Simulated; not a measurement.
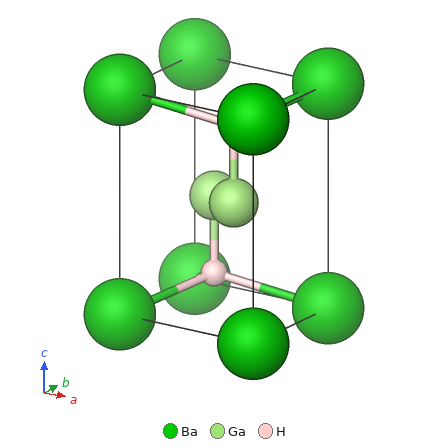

System: BaGa₂H₂, space group P-3m1 (No. 164). The picture shows the cell.

The given structure:
```
CELL_PARAMETERS angstrom
4.52860 0.00000 0.00000
-2.26430 3.92188 0.00000
0.00000 0.00000 4.89910
ATOMIC_POSITIONS crystal
Ba 0.00000 0.00000 0.00000
Ga 0.33333 0.66667 0.46800
Ga 0.66667 0.33333 0.53200
H 0.33333 0.66667 0.12320
H 0.66667 0.33333 0.87680
```

Computed with an electronic-structure code: homogeneous strain of a crystal along one Voigt pattern with engineering shear, fractional coordinates fixed, by plane-wave density functional theory with PAW datasets, free energies less that of the undisturbed cell; scalar-relativistic. Level: r2SCAN, no spin polarisation.

wave cutoff 500 eV; k mesh 12×12×10; occupations Gaussian; smearing width 0.15 eV; k shift (0, 0, 0) (mesh steps); start as given; strain pattern (0, 1, 0, 0, 0, 0) (xx yy zz yz xz xy with engineering shear).

What does the calculation give for the energy change and tensile stress summed over the strain pattern against strain? The strain takes the values −0.100, −0.050, 0.000, 0.025, 0.075, 0.100.

The energy rises on both sides of the starting structure, which is therefore a minimum along this path. The energy change is 87.47 meV/atom at strain −0.100 and 51.96 meV/atom at 0.100; the lowest computed point is at strain 0.000 (0.00 meV/atom), and no other minimum shows. The tensile stress summed over the strain pattern rises from −18.4 GPa at strain −0.100 to 8.3 GPa at 0.100, and changes sign near −0.001.

```json
{"strain": "-0.100", "energy change (meV/atom)": "87.47", "tensile stress summed over the strain pattern (GPa)": "-18.4"}
{"strain": "-0.050", "energy change (meV/atom)": "18.83", "tensile stress summed over the strain pattern (GPa)": "-7.5"}
{"strain": "0.000", "energy change (meV/atom)": "0.00", "tensile stress summed over the strain pattern (GPa)": "0.1"}
{"strain": "0.025", "energy change (meV/atom)": "4.14", "tensile stress summed over the strain pattern (GPa)": "2.9"}
{"strain": "0.075", "energy change (meV/atom)": "31.36", "tensile stress summed over the strain pattern (GPa)": "6.9"}
{"strain": "0.100", "energy change (meV/atom)": "51.96", "tensile stress summed over the strain pattern (GPa)": "8.3"}
```

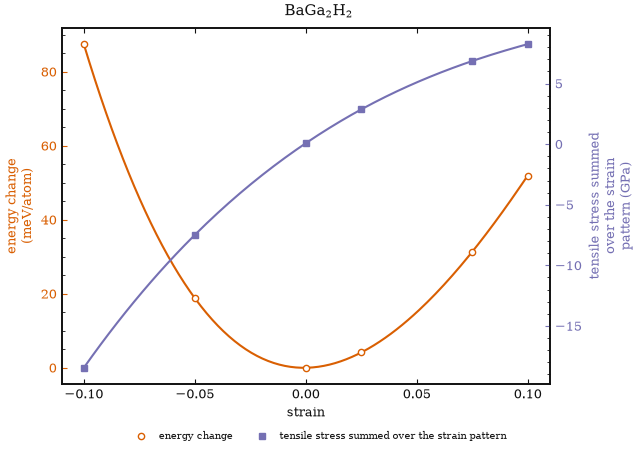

Caveats: reference crystal is not relaxed.

Time and hardware: 6 of the runs behind this (r2SCAN single point; inputs of 5 atoms) needed 50 s to 2 min of wall time each (median 87 s), on one thread of Arm Neoverse V1 or virtual AMD Turin (Zen 5). Launch command: `dft run input.yaml --threads 1 --pin off --max-ram 2560MiB --backend cpu --events-out ev --progress --plain --runs-dir out`. The hosts were shared, and the program was a development build.
